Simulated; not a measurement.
# BH5O2SSi: single points with varied inputs

How do the results and run time of BH5O2SSi respond when the settings are drawn wide?

The runs use an electronic-structure code, Gaussian basis; the settings change from run to run.

## (1) The geometry

The geometry comes from an earlier relaxation with PBE0-D4 in a triple-zeta def2 set; it is a stationary point, not always the lowest conformer.

SMILES `OB(O)S[SiH3]`, 10 atoms, charge 0, spin multiplicity 1.

Atoms are counted from 1 here; the program's logs count them from 0.

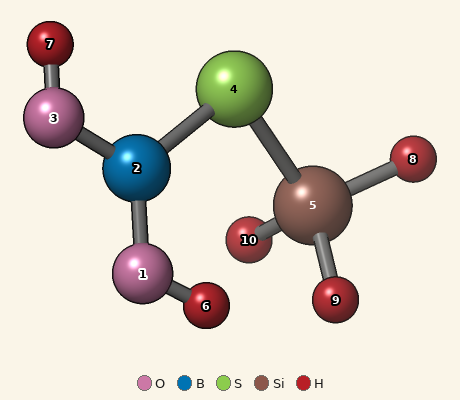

The structure; oxygen pink, boron blue, sulfur green, silicon brown, hydrogen red; atoms are numbered from 1 in the order of the file.

## (2) PBE0/def2-TZVP

This run has charge -1, multiplicity 2, atoms shaken by 0.15 Å, D3(BJ) with three-body dispersion, high accuracy.

File in.yaml:

```yaml
crystal:
  periodic: [false, false, false]
  atoms:
    - {symbol: O, position_ang: [-1.422602, -0.633041, -0.753600]}
    - {symbol: B, position_ang: [0.038515, -0.286165, -1.361945]}
    - {symbol: O, position_ang: [0.467596, -0.658527, -2.555337]}
    - {symbol: S, position_ang: [0.931515, 0.842796, -0.303226]}
    - {symbol: Si, position_ang: [0.279430, 0.588921, 1.707790]}
    - {symbol: H, position_ang: [-1.735140, -0.579148, 0.077682]}
    - {symbol: H, position_ang: [0.960881, -0.636774, -2.845913]}
    - {symbol: H, position_ang: [0.558381, 1.670873, 2.602914]}
    - {symbol: H, position_ang: [-1.178433, 0.315962, 1.563854]}
    - {symbol: H, position_ang: [0.868671, -0.626022, 2.236787]}
basis:
  gaussian: {orbitals: def2-TZVP}
total_charge: -1
magnetization: {spin_polarized: true, initial_magnetization: 1}
hamiltonian: {xc: {name: PBE0}, dispersion: d3bjatm}
accuracy: high
output: {forces: true}
```

On the command line:

```console
> dft run in.yaml --threads 4 --pin off --events-out ev --progress --plain --max-ram 10444MiB
```

The program printed, cut to the lines that bear on the results:

```text
Functional definition: PBE0
  name "PBE0"
  cite "Adamo & Barone, J. Chem. Phys. 110, 6158 (1999) doi:10.1063/1.478522"
  cite "Perdew, Burke & Ernzerhof, Phys. Rev. Lett. 77, 3865 (1996) doi:10.1103/PhysRevLett.77.3865"
  parent pbe
[...]
3509 factors; integrals over basis functions are off by at most 2.1e-8 eV
[...]
mean field -23544.83550353 eV, -865.2567454919 hartree, gradient 8.4e-8 eV, S^2 0.755623; 5 other end points of the search recorded, 0 dependent functions left out
[...]
reference -23544.83550683 eV, -865.2567456134 hartree; 29, 28 occupied and 168, 169 virtual orbitals, 3509 factors
Total energy: -23545.04398393 eV, -865.2644070053 hartree
Atom 0 at    -1.422602    -0.633041    -0.753600 Å, force     3.958946    -0.944474    -7.895851 eV/Å
Atom 1 at     0.038515    -0.286165    -1.361945 Å, force    -3.724947     1.541898     3.768887 eV/Å
Atom 2 at     0.467596    -0.658527    -2.555337 Å, force   -84.705513    -5.965678    47.834233 eV/Å
Atom 3 at     0.931515     0.842796    -0.303226 Å, force     0.844858     0.892404    -1.564304 eV/Å
Atom 4 at     0.279430     0.588921     1.707790 Å, force     0.091810    -1.065298     0.600216 eV/Å
Atom 5 at    -1.735140    -0.579148     0.077682 Å, force    -0.391687     0.762722     4.418160 eV/Å
Atom 6 at     0.960881    -0.636774    -2.845913 Å, force    84.088340     4.288549   -48.786754 eV/Å
Atom 7 at     0.558381     1.670873     2.602914 Å, force    -0.083858     1.027061     0.812085 eV/Å
Atom 8 at    -1.178433     0.315962     1.563854 Å, force    -0.210704     0.270021     0.106954 eV/Å
Atom 9 at     0.868671    -0.626022     2.236787 Å, force     0.132755    -0.807206     0.706374 eV/Å
Dipole moment:     0.192016    -0.083337    -0.581280 e Å
```

It took 36 s on 4 threads of Arm Neoverse V1, shared host; peak memory 1.4 GiB.

Largest force 97.461 eV/Å, ⟨S²⟩ 0.756.

## (3) RPBE/pcseg-2

Options: multiplicity 3, atoms shaken by 0.15 Å, D4 dispersion, the search for lower states set to off.

File in.yaml:

```yaml
crystal:
  periodic: [false, false, false]
  atoms:
    - {symbol: O, position_ang: [-1.436568, -0.907262, -1.033256]}
    - {symbol: B, position_ang: [0.015806, -0.321797, -1.304938]}
    - {symbol: O, position_ang: [0.177296, -0.947685, -2.725039]}
    - {symbol: S, position_ang: [1.148683, 0.783919, -0.661525]}
    - {symbol: Si, position_ang: [0.356973, 0.339213, 1.509219]}
    - {symbol: H, position_ang: [-1.405061, -0.653629, 0.037512]}
    - {symbol: H, position_ang: [1.022237, -0.396638, -2.658224]}
    - {symbol: H, position_ang: [1.226464, 1.739453, 2.377703]}
    - {symbol: H, position_ang: [-1.352430, 0.718474, 1.770885]}
    - {symbol: H, position_ang: [0.737570, -0.678003, 2.286142]}
basis:
  gaussian: {orbitals: pcseg-2}
magnetization: {spin_polarized: true, initial_magnetization: 2}
hamiltonian: {xc: {name: RPBE}, dispersion: d4}
scf: {lower_state_search: off}
output: {forces: true}
```

Launched as before.

The program printed, cut to the lines that bear on the results:

```text
Functional definition: RPBE
  name "RPBE"
  cite "Hammer, Hansen & Nørskov, Phys. Rev. B 59, 7413 (1999) doi:10.1103/PhysRevB.59.7413"
  cite "Perdew, Burke & Ernzerhof, Phys. Rev. Lett. 77, 3865 (1996) doi:10.1103/PhysRevLett.77.3865"
[...]
1254 factors; their error is unknown
[...]
mean field -23561.74990991 eV, -865.8783384615 hartree, gradient 1.2e-6 eV, S^2 2.005828; 0 other end points of the search recorded, 0 dependent functions left out
[...]
reference -23561.74996640 eV, -865.8783405374 hartree; 29, 27 occupied and 199, 201 virtual orbitals, 1254 factors
Total energy: -23562.63997814 eV, -865.9110478657 hartree
Atom 0 at    -1.436568    -0.907262    -1.033256 Å, force     4.019413     3.017921     4.238418 eV/Å
Atom 1 at     0.015806    -0.321797    -1.304938 Å, force    -6.784389    -5.212426    -4.367006 eV/Å
Atom 2 at     0.177296    -0.947685    -2.725039 Å, force     2.310424     2.825024     3.761594 eV/Å
Atom 3 at     1.148683     0.783919    -0.661525 Å, force     2.117060     1.642300    -0.615613 eV/Å
Atom 4 at     0.356973     0.339213     1.509219 Å, force    -2.950265     4.423464     0.319632 eV/Å
Atom 5 at    -1.405061    -0.653629     0.037512 Å, force    -0.707411    -0.827671    -2.726473 eV/Å
Atom 6 at     1.022237    -0.396638    -2.658224 Å, force     0.061448    -0.809662    -2.208017 eV/Å
Atom 7 at     1.226464     1.739453     2.377703 Å, force    -1.005380    -1.671382    -1.314165 eV/Å
Atom 8 at    -1.352430     0.718474     1.770885 Å, force     1.722233    -0.369372     0.106741 eV/Å
Atom 9 at     0.737570    -0.678003     2.286142 Å, force     1.216867    -3.018197     2.804888 eV/Å
Dipole moment:     0.500387     0.228975     0.161177 e Å
Checks for a lower state left out: stability, starts, cluster_reference, orbital_swaps, neighbouring_geometries, increment
```

It took 4.4 s on 4 threads of Arm Neoverse V1, shared host; peak memory 0.29 GiB.

Largest force 9.606 eV/Å, dipole 2.75 D, ⟨S²⟩ 2.006.

## (4) revPBE/cc-pVTZ-DK

Set apart from the defaults: atoms shaken by 0.08 Å, finite nuclei.

File in.yaml:

```yaml
crystal:
  periodic: [false, false, false]
  atoms:
    - {symbol: O, position_ang: [-1.325411, -0.956563, -0.852644]}
    - {symbol: B, position_ang: [-0.302334, -0.386662, -1.416239]}
    - {symbol: O, position_ang: [0.296438, -0.835694, -2.699619]}
    - {symbol: S, position_ang: [0.976250, 0.668123, -0.382159]}
    - {symbol: Si, position_ang: [0.373641, 0.484653, 1.509334]}
    - {symbol: H, position_ang: [-1.721204, -0.610621, 0.084216]}
    - {symbol: H, position_ang: [1.061744, -0.308709, -2.776136]}
    - {symbol: H, position_ang: [0.970063, 1.788199, 2.465387]}
    - {symbol: H, position_ang: [-1.164946, 0.487240, 1.649777]}
    - {symbol: H, position_ang: [0.641991, -0.776012, 2.163985]}
basis:
  gaussian: {orbitals: cc-pVTZ-DK, nuclear_model: gaussian}
hamiltonian: {xc: {name: revPBE}}
```

The command is unchanged.

The program printed:

```text
Functional definition: revPBE
  name "revPBE"
  cite "Zhang & Yang, Phys. Rev. Lett. 80, 890 (1998) doi:10.1103/PhysRevLett.80.890"
  cite "Perdew, Burke & Ernzerhof, Phys. Rev. Lett. 77, 3865 (1996) doi:10.1103/PhysRevLett.77.3865"
  parameter kappa = 1.245
  parameter beta = 0.06672455060314922
  exchange = pbe_x(kappa = kappa, mu = beta*pi^2/3)
  correlation = pbe_c(beta = beta)
1386 factors; their error is unknown
mean field evaluation 1: about -23605.1968 eV, gradient 7.5e1 eV
mean field evaluation 2: about -23562.8429 eV, gradient 1.6e2 eV
mean field evaluation 4: about -23614.0686 eV, gradient 1.3e1 eV
mean field evaluation 8: about -23614.4156 eV, gradient 1.6e-1 eV
mean field evaluation 16: about -23614.3511 eV, gradient 5.2e-4 eV
mean field -23614.35112089 eV, -867.8113973107 hartree, gradient 6.2e-5 eV, S^2 0.000000; 0 other end points of the search recorded, 0 dependent functions left out
reference -23614.35117310 eV, -867.8113992291 hartree; 28, 28 occupied and 200, 200 virtual orbitals, 1386 factors
Total energy: -23614.35117310 eV, -867.8113992291 hartree
Relativity: scalar
```

Wall time 2 s (4 threads of Arm Neoverse V1, shared host); peak memory 0.29 GiB.

## (5) B3LYP/aug-pcseg-2

Set apart from the defaults: relativity set to none.

File in.yaml:

```yaml
crystal:
  periodic: [false, false, false]
  atoms:
    - {symbol: O, position_ang: [-1.302318, -0.855537, -0.852647]}
    - {symbol: B, position_ang: [-0.131010, -0.356641, -1.313202]}
    - {symbol: O, position_ang: [0.240833, -0.722150, -2.564407]}
    - {symbol: S, position_ang: [0.971818, 0.806037, -0.376864]}
    - {symbol: Si, position_ang: [0.320757, 0.526723, 1.631256]}
    - {symbol: H, position_ang: [-1.589778, -0.493062, -0.011282]}
    - {symbol: H, position_ang: [1.103826, -0.395502, -2.824399]}
    - {symbol: H, position_ang: [0.802631, 1.687258, 2.414963]}
    - {symbol: H, position_ang: [-1.170151, 0.487238, 1.684172]}
    - {symbol: H, position_ang: [0.836491, -0.735461, 2.215310]}
basis:
  gaussian: {orbitals: aug-pcseg-2}
hamiltonian: {xc: {name: B3LYP}, pseudopotentials: {relativity: none}}
output: {forces: true}
```

Same command.

The program printed, cut to the lines that bear on the results:

```text
Functional definition: B3LYP
  name "B3LYP"
  cite "Stephens, Devlin, Chabalowski & Frisch, J. Phys. Chem. 98, 11623 (1994) doi:10.1021/j100096a001"
  cite "Becke, Phys. Rev. A 38, 3098 (1988) doi:10.1103/PhysRevA.38.3098"
  cite "Lee, Yang & Parr, Phys. Rev. B 37, 785 (1988) doi:10.1103/PhysRevB.37.785"
  cite "Vosko, Wilk & Nusair, Can. J. Phys. 58, 1200 (1980) doi:10.1139/p80-159"
[...]
1570 factors; their error is unknown
[...]
mean field -23573.45040412 eV, -866.3083236929 hartree, gradient 5.1e-5 eV, S^2 0.000000; 0 other end points of the search recorded, 0 dependent functions left out
[...]
reference -23573.45073819 eV, -866.3083359696 hartree; 28, 28 occupied and 325, 325 virtual orbitals, 1570 factors
Total energy: -23573.45073819 eV, -866.3083359696 hartree
Atom 0 at    -1.302318    -0.855537    -0.852647 Å, force    -0.096581     0.000310     0.073703 eV/Å
Atom 1 at    -0.131010    -0.356641    -1.313202 Å, force    -0.027384    -0.041099    -0.077394 eV/Å
Atom 2 at     0.240833    -0.722150    -2.564407 Å, force     0.067771    -0.015903    -0.109039 eV/Å
Atom 3 at     0.971818     0.806037    -0.376864 Å, force     0.138264     0.108550    -0.089889 eV/Å
Atom 4 at     0.320757     0.526723     1.631256 Å, force    -0.046401     0.026039     0.342448 eV/Å
Atom 5 at    -1.589778    -0.493062    -0.011282 Å, force    -0.075586    -0.053230    -0.012174 eV/Å
Atom 6 at     1.103826    -0.395502    -2.824399 Å, force     0.008946    -0.021993    -0.064469 eV/Å
Atom 7 at     0.802631     1.687258     2.414963 Å, force    -0.030510    -0.077499    -0.037688 eV/Å
Atom 8 at    -1.170151     0.487238     1.684172 Å, force     0.094444    -0.003610     0.001160 eV/Å
Atom 9 at     0.836491    -0.735461     2.215310 Å, force    -0.032962     0.078434    -0.026658 eV/Å
Dipole moment:     0.145418     0.174793     0.324582 e Å
```

It took 11 s on 4 threads of Arm Neoverse V1, shared host; peak memory 1.4 GiB.

Largest force 0.347 eV/Å, dipole 1.90 D.

## (6) r2SCANh/def2-SVP

Set apart from the defaults: density fitting with def2-universal-jkfit.

Edit in.yaml of step 5 so:

```diff
@@ -14,4 +14,4 @@
 basis:
-  gaussian: {orbitals: aug-pcseg-2}
-hamiltonian: {xc: {name: B3LYP}, pseudopotentials: {relativity: none}}
+  gaussian: {orbitals: def2-SVP, fitting: {mean_field: def2-universal-jkfit}}
+hamiltonian: {xc: {name: r2SCANh}}
 output: {forces: true}
```

Launched as before.

The program printed, cut to the lines that bear on the results:

```text
Functional definition: r2SCANh
  name "r2SCANh"
  cite "Bursch, Neugebauer, Ehlert & Grimme, J. Chem. Phys. 156, 134105 (2022) doi:10.1063/5.0086040"
  cite "Furness, Kaplan, Ning, Perdew & Sun, J. Phys. Chem. Lett. 11, 8208 (2020) doi:10.1021/acs.jpclett.0c02405"
  cite "Furness, Kaplan, Ning, Perdew & Sun, J. Phys. Chem. Lett. 11, 9248 (2020) doi:10.1021/acs.jpclett.0c03077"
  parent r2scan
[...]
575 factors; integrals over basis functions are off by at most 3.4e-1 eV
[...]
mean field -23555.21426647 eV, -865.6381579951 hartree, gradient 4.4e-5 eV, S^2 0.000000; 0 other end points of the search recorded, 0 dependent functions left out
[...]
reference -23555.21427567 eV, -865.6381583332 hartree; 28, 28 occupied and 75, 75 virtual orbitals, 575 factors
Total energy: -23555.21427567 eV, -865.6381583332 hartree
Atom 0 at    -1.302318    -0.855537    -0.852647 Å, force     0.118988     0.013372     0.002021 eV/Å
Atom 1 at    -0.131010    -0.356641    -1.313202 Å, force    -0.139598    -0.141902    -0.253457 eV/Å
Atom 2 at     0.240833    -0.722150    -2.564407 Å, force    -0.087562    -0.008944     0.116458 eV/Å
Atom 3 at     0.971818     0.806037    -0.376864 Å, force     0.115347     0.094978    -0.103903 eV/Å
Atom 4 at     0.320757     0.526723     1.631256 Å, force     0.001987     0.026408     0.087809 eV/Å
Atom 5 at    -1.589778    -0.493062    -0.011282 Å, force    -0.063637     0.016164     0.060454 eV/Å
Atom 6 at     1.103826    -0.395502    -2.824399 Å, force     0.095595     0.038820    -0.020598 eV/Å
Atom 7 at     0.802631     1.687258     2.414963 Å, force     0.020860     0.047947     0.062562 eV/Å
Atom 8 at    -1.170151     0.487238     1.684172 Å, force    -0.077197    -0.001202     0.003439 eV/Å
Atom 9 at     0.836491    -0.735461     2.215310 Å, force     0.015219    -0.085640     0.045214 eV/Å
Dipole moment:     0.125068     0.148006     0.317971 e Å
```

Run time: 2.1 s. Hardware: 4 threads of Arm Neoverse V1, shared host.

Largest force 0.322 eV/Å, dipole 1.79 D.

(Part 1 of 2 ends here.)
